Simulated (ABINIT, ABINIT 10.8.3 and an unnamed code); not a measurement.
# HgS (P3_221): one GW calculation in two programs

Wanted: a cross-check of GW on HgS (P3_221) between programs and kinds of potentials.

Method: PBE and many-body steps on it, plane waves, in ABINIT 10.8.3 and the unnamed code.

**1. The starting structure**

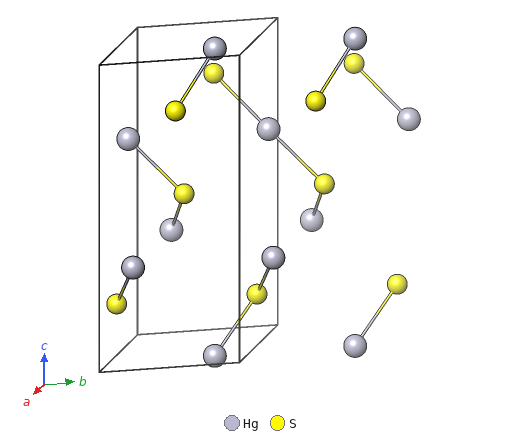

The cell as given, slightly off an axis (mercury light grey, sulfur yellow). 1×2×1 cells are drawn. Some periodic images of atoms are drawn too.

Structure file:

```cif
data_structure
_symmetry_space_group_name_H-M 'P3_221'
_symmetry_Int_Tables_number 154
_cell_length_a 4.4307
_cell_length_b 4.4307
_cell_length_c 9.7456
_cell_angle_alpha 90.000
_cell_angle_beta 90.000
_cell_angle_gamma 120.000
_cell_volume 165.69
loop_
_atom_site_label
_atom_site_type_symbol
_atom_site_symmetry_multiplicity
_atom_site_Wyckoff_symbol
_atom_site_fract_x
_atom_site_fract_y
_atom_site_fract_z
_atom_site_occupancy
Hg1 Hg 3 a 0.24155 0.00000 0.66667 1
S1 S 3 b 0.54349 0.00000 0.16667 1
```

The cell and positions are those that the Materials Project relaxed with its own functionals (PBE, PBE+U or r2SCAN), kept fixed. Spin-orbit coupling is left out unless a step names it.

**2. Empty states on the mesh, 3×3×2 mesh, 360 bands**

This step: ABINIT 10.8.3; DFT, PBE, plane waves, norm-conserving pseudopotentials.

The sums over transitions need many empty states on a uniform mesh; this step solves for them.

Contents of run.abi:

```
acell 3*1.0 Angstrom
rprim 
  4.430708136521 0.000000000020 0.000000000000
  -2.215354068278 3.837105802972 0.000000000000
  0.000000000000 0.000000000000 9.745591000000
ntypat 2
znucl 80 16
natom 6
typat 1 1 1 2 2 2
xred 
  0.241550000000 -0.000000000000 0.666666666667
  0.758450000000 0.758450000000 -0.000000000000
  0.000000000000 0.241550000000 0.333333333333
  0.543488000000 -0.000000000000 0.166666666667
  0.456512000000 0.456512000000 0.500000000000
  0.000000000000 0.543488000000 0.833333333333
pp_dirpath "pseudos"
pseudos "Hg.upf, S.upf"
ecut 29
ngkpt 3 3 2
nshiftk 1
shiftk 0 0 0
kptopt 1
chksymbreak 0
iscf -2
irdden 1
istwfk *1
nband 360
nbdbuf 32
tolwfr 1e-09
nstep 60
prtvol 0
indata_prefix "in"
outdata_prefix "out"
tmpdata_prefix "tmp"
```

Run with:

```sh
> OMP_NUM_THREADS=1 mpirun -n 6 abinit run.abi > log
```

Numbers of over 12 decimals in the logs are rounded to 6 here.

The program printed:

```text
.Version 10.8.3 of ABINIT. v10.8.2 released Aug 2026.

 Symmetries : space group P3_2 2 1 (#154); Bravais hP (primitive hexag.)
[... echo of the input left out ...]
== DATASET  1 ==================================================================
-   mpi_nproc: 6, omp_nthreads: 1 (-1 if OMP is not activated)

--- !DatasetInfo
iteration_state: {dtset: 1, }
dimensions: {natom: 6, nkpt: 6, mband: 360, nsppol: 1, nspinor: 1, nspden: 1, mpw: 8400, }
cutoff_energies: {ecut:  29.0, pawecutdg:  -1.0, }
[...]
3.08514    3.10074    3.10398    3.10398    3.10843    3.11948    3.11952    3.14131
   3.14927    3.14947    3.15694    3.15891    3.16062    3.16685    3.17538    3.17680
 prteigrs : prtvol=0 or 1, do not print more k-points.

== END DATASET(S) ==============================================================
================================================================================

 -outvars: echo values of variables after computation  --------
            nband         360
             nkpt           6
          spgroup         154
 [... the other variables as echoed above ...]

 Calculation completed.
```

Wall time 5.3 min (6 MPI ranks of Intel Xeon Platinum 8223CL at 3.00GHz (Skylake/Cascade Lake), shared host); peak memory 0.88 GiB; 32 min of CPU time.

This step gave:

```
gap                                                           : 1.682 eV
k of the valence top                                          : 0, 0, 0.5
k of the conduction bottom                                    : 0, 0, 0
least direct gap                                              : 1.694 eV
k points computed                                             : 6
lowest point of the top converged band, above the valence top : 77.2643 eV
```

On this mesh the gap is 1.682 eV.

The density comes from a self-consistent run that is not shown.

**3. Screening, 3×3×2 mesh, 157 bands, screening to 114.3 eV**

The RPA dielectric matrix is built and inverted for each q.

This step: RPA screening on PBE, plane waves, norm-conserving pseudopotentials.

Changes to run.abi since step 2:

```diff
@@ -24,10 +24,11 @@
 chksymbreak 0
-iscf -2
-irdden 1
 istwfk *1
-nband 360
-nbdbuf 32
-tolwfr 1e-09
-nstep 60
-prtvol 0
+occopt 1
+irdwfk 1
+optdriver 3
+nband 157
+ecuteps 4.2
+inclvkb 2
+awtr 1
+symchi 1
 indata_prefix "in"
```

Run with:

```sh
> OMP_NUM_THREADS=1 mpirun -n 8 abinit run.abi > log
```

The program printed:

```text
.Version 10.8.3 of ABINIT. v10.8.2 released Aug 2026.

 Symmetries : space group P3_2 2 1 (#154); Bravais hP (primitive hexag.)
[... echo of the input left out ...]
== DATASET  1 ==================================================================
-   mpi_nproc: 8, omp_nthreads: 1 (-1 if OMP is not activated)

--- !DatasetInfo
iteration_state: {dtset: 1, }
dimensions: {natom: 6, nkpt: 6, mband: 157, nsppol: 1, nspinor: 1, nspden: 1, mpw: 8400, }
cutoff_energies: {ecut:  29.0, pawecutdg:  -1.0, }
electrons: {nelect:   7.80000000E+01, charge:   0.00000000E+00, occopt:   1.00000000E+00, tsmear:   1.00000000E-02, }

 SCREENING: Calculation of the susceptibility and dielectric matrices

 Based on a program developped by R.W. Godby, V. Olevano, G. Onida, and L. Reining.
 Incorporated in ABINIT by V. Olevano, G.-M. Rignanese, and M. Torrent.
.Using double precision arithmetic ; gwpc =  8

[... cell and pseudopotentials left out ...]
--------------------------------------------------------------------------------

 ==== K-mesh for the wavefunctions ====
 Number of points in the irreducible wedge :     6
[... list of points left out ...]
 Together with  6 symmetry operations and time-reversal symmetry
 yields    18 points in the full Brillouin Zone.

 ==== Q-mesh for the screening function ====
 Number of points in the irreducible wedge :     6
[... list of points left out ...]
 Together with  6 symmetry operations and time-reversal symmetry
 yields    18 points in the full Brillouin Zone.

 setmesh: FFT mesh size selected  =    30x   30x   72
          total number of points  =        64800

 vcoul_init : cutoff-mode = AUXILIARY_FUNCTION
 q-points for optical limit:   1
     1)      0.000010    0.000020    0.000030

- screening: taking advantage of time-reversal symmetry
- Maximum band index for partially occupied states nbvw = 39
- Remaining bands to be divided among processors   nbcw = 118
- Number of bands treated by each node ~14

 Number of electrons calculated from density =   78.0000; Expected =   78.0000
 average of density, n =  0.069761
 r_s =    1.5070
 omega_plasma =   25.4778 [eV]

 calculating chi0 at frequencies [eV] :
  1    0.000000E+00    0.000000E+00
  2    0.000000E+00    2.547781E+01

--------------------------------------------------------------------------------
  q-point number  1        q = ( 0.000000, 0.000000, 0.000000) [r.l.u.]
--------------------------------------------------------------------------------
[... chi0 elements left out ...]
 For q-point:  0.000010 0.000020 0.000030
  dielectric constant =   6.3295
  dielectric constant without local fields =   7.7796

  Average fulfillment of the sum rule on Im[epsilon] for q-point    1 :     56.80  [%]
[... wings left out ...]
  q-point number  2        q = ( 0.333333, 0.000000, 0.000000) [r.l.u.]
--------------------------------------------------------------------------------
[... chi0 elements left out ...]
  Average fulfillment of the sum rule on Im[epsilon] for q-point    2 :     58.77  [%]

 [... 4 further q-points ...]
```

The job ended after 2.6 min (8 MPI ranks; peak memory 4.3 GiB).

Numbers from this step:

| Property | Result |
| --- | --- |
| ε∞ with local fields, on this mesh, along the program's q direction | 6.330 |
| the same without local fields | 7.780 |
| plasma frequency | 25.48 eV |
| plane waves in the screening matrix | 461 |

Local fields lower ε∞ by 19 %. On a Γ-centred mesh this coarse the value itself is usually too large, while a short band sum pulls it down.

**4. ABINIT, norm-conserving, Godby-Needs plasmon pole**

The self-energy is evaluated for the states that the input lists, and the levels follow from it, in one-shot runs by the linearised quasiparticle equation.

This step: G0W0 on PBE, plane waves, norm-conserving pseudopotentials.

Changes to run.abi since step 3:

```diff
@@ -27,8 +27,17 @@
 irdwfk 1
-optdriver 3
+optdriver 4
 nband 157
+gwcalctyp 0
+ecutsigx 29
+symsigma 1
+nkptgw 2
+kptgw 
+  0.0000000000 0.0000000000 0.5000000000
+  0.0000000000 0.0000000000 0.0000000000
+bdgw 
+  38 41
+  38 42
 ecuteps 4.2
-inclvkb 2
-awtr 1
-symchi 1
+irdscr 1
+ppmodel 1
 indata_prefix "in"
```

The program printed:

```text
.Version 10.8.3 of ABINIT. v10.8.2 released Aug 2026.

 Symmetries : space group P3_2 2 1 (#154); Bravais hP (primitive hexag.)
[... echo of the input left out ...]
== DATASET  1 ==================================================================
-   mpi_nproc: 8, omp_nthreads: 1 (-1 if OMP is not activated)

--- !DatasetInfo
iteration_state: {dtset: 1, }
dimensions: {natom: 6, nkpt: 6, mband: 157, nsppol: 1, nspinor: 1, nspden: 1, mpw: 8400, }
cutoff_energies: {ecut:  29.0, pawecutdg:  -1.0, }
electrons: {nelect:   7.80000000E+01, charge:   0.00000000E+00, occopt:   1.00000000E+00, tsmear:   1.00000000E-02, }

 SIGMA: Calculation of the GW corrections

 Based on a program developped by R.W. Godby, V. Olevano, G. Onida, and L. Reining.
 Incorporated in ABINIT by V. Olevano, G.-M. Rignanese, and M. Torrent.
.Using double precision arithmetic ; gwpc =  8

[... cell and pseudopotentials left out ...]
--------------------------------------------------------------------------------

 ==== K-mesh for the wavefunctions ====
 Number of points in the irreducible wedge :     6
[... list of points left out ...]
 Together with  6 symmetry operations and time-reversal symmetry
 yields    18 points in the full Brillouin Zone.

 ==== Q-mesh for screening function ====
 Number of points in the irreducible wedge :     6
[... list of points left out ...]
 Together with  6 symmetry operations and time-reversal symmetry
 yields    18 points in the full Brillouin Zone.

 vcoul_init : cutoff-mode = AUXILIARY_FUNCTION
 q-points for optical limit:   1
     1)      0.000010    0.000020    0.000030
 setmesh: FFT mesh size selected  =    36x   36x   90
          total number of points  =       116640

 Number of electrons calculated from density =   78.0000; Expected =   78.0000
 average of density, n =  0.069761
 r_s =    1.5070
 omega_plasma =   25.4778 [eV]

 === KS Band Gaps ===
  >>>> For spin  1
   Minimum direct gap =   1.6939 [eV], located at k-point      :   0.0000  0.0000  0.0000
   Fundamental gap    =   1.6820 [eV], Top of valence bands at :   0.0000  0.0000  0.5000
                                       Bottom of conduction at :   0.0000  0.0000  0.0000
 SIGMA fundamental parameters:
 PLASMON POLE MODEL  1
 number of plane-waves for SigmaX                 8355
 number of plane-waves for SigmaC and W            461
 number of plane-waves for wavefunctions          8355
 number of bands                                   157
 number of independent spin polarizations            1
 number of spinorial components                      1
 number of k-points in IBZ                           6
 number of q-points in IBZ                           6
 number of symmetry operations                       6
 number of k-points in BZ                           18
 number of q-points in BZ                           18
 number of frequencies for dSigma/dE                 9
 frequency step for dSigma/dE [eV]                0.25
 number of omega for Sigma on real axis              0
 max omega for Sigma on real axis  [eV]           0.00
 zcut for avoiding poles [eV]                     0.10

 EPSILON^-1 parameters (SCR file):
 dimension of the eps^-1 matrix on file            461
 dimension of the eps^-1 matrix used               461
 number of plane-waves for wavefunctions          8355
 number of bands                                   157
 number of q-points in IBZ                           6
 number of frequencies                               2
 number of real frequencies                          1
 number of imag frequencies                          1

 matrix elements of self-energy operator (all in [eV])

 Perturbative Calculation

--- !SelfEnergy_ee
iteration_state: {dtset: 1, }
kpoint     : [   0.000,    0.000,    0.500, ]
spin       : 1
KS_gap     :    2.460
QP_gap     :    3.574
Delta_QP_KS:    1.114
data: !SigmaeeData |
     Band     E0 <VxcDFT>   SigX SigC(E0)      Z dSigC/dE  Sig(E)    E-E0       E
       38   3.629 -14.222 -17.148   2.623   0.781  -0.280 -14.459  -0.237   3.393
       39   3.629 -14.222 -17.148   2.623   0.781  -0.280 -14.459  -0.237   3.393
       40   6.089 -13.891 -10.136  -2.661   0.803  -0.246 -13.013   0.878   6.967
       41   6.089 -13.891 -10.136  -2.661   0.803  -0.246 -13.013   0.878   6.967

--- !SelfEnergy_ee
iteration_state: {dtset: 1, }
kpoint     : [   0.000,    0.000,    0.000, ]
spin       : 1
KS_gap     :    1.694
QP_gap     :    2.746
Delta_QP_KS:    1.052
data: !SigmaeeData |
     Band     E0 <VxcDFT>   SigX SigC(E0)      Z dSigC/dE  Sig(E)    E-E0       E
       38   3.618 -14.136 -17.051   2.615   0.781  -0.281 -14.370  -0.234   3.384
       39   3.618 -14.136 -17.051   2.615   0.781  -0.281 -14.370  -0.234   3.384
       40   5.311 -14.417 -11.225  -2.174   0.804  -0.244 -13.599   0.818   6.130
       41   7.068 -11.664  -7.638  -3.113   0.813  -0.229 -10.921   0.743   7.810
       42   7.068 -11.664  -7.638  -3.113   0.813  -0.229 -10.921   0.743   7.810

== END DATASET(S) ==============================================================
================================================================================

 -outvars: echo values of variables after computation  --------
           etotal      0.0000000000E+00
            nband         157
             nkpt           6
          spgroup         154
 [... the other variables as echoed above ...]

 Calculation completed.
```

Wall time 19 s (8 MPI ranks); peak memory 2.6 GiB.

Numbers from this step:

- G0W0 gap on the points computed: 2.737 eV
- starting gap on the mesh: 1.682 eV
- k of the valence top: 0, 0, 0.5
- k of the conduction bottom: 0, 0, 0
- Z at the valence top: 0.781
- Z at the conduction bottom: 0.804
- least direct G0W0 gap on the computed points: 2.746 eV

The gap on the mesh goes from 1.68 eV to 2.74 eV, a correction of +1.06 eV.

(Part 1 of 2 ends here.)

[Paths, hosts, dates, memory and timing lines, banners, echoed tables and standing remarks are left out of the program output.]

[Logs are printed without paths, hosts, clocks, repeated set-up lines and the standing remarks that a program may print on its own settings, such as how far it seeks lower states.]

[Runs of the session that timed out or met a known fault of the program may be left out.]

[Hosts, paths, dates, database ids (printed as entryN), source tags and the programs' standing remarks are cut or masked in the printed files.]

[G0W0 gaps are taken among the corrected bands and points alone; a level outside them can change the order at an edge.]

[Where the unnamed code stands beside ABINIT at settings called matched, ABINIT's density can come from a denser mesh and the files from another edition; pairs whose starting gaps differed by over 0.03 eV were left out, so agreement reads better than it is.]
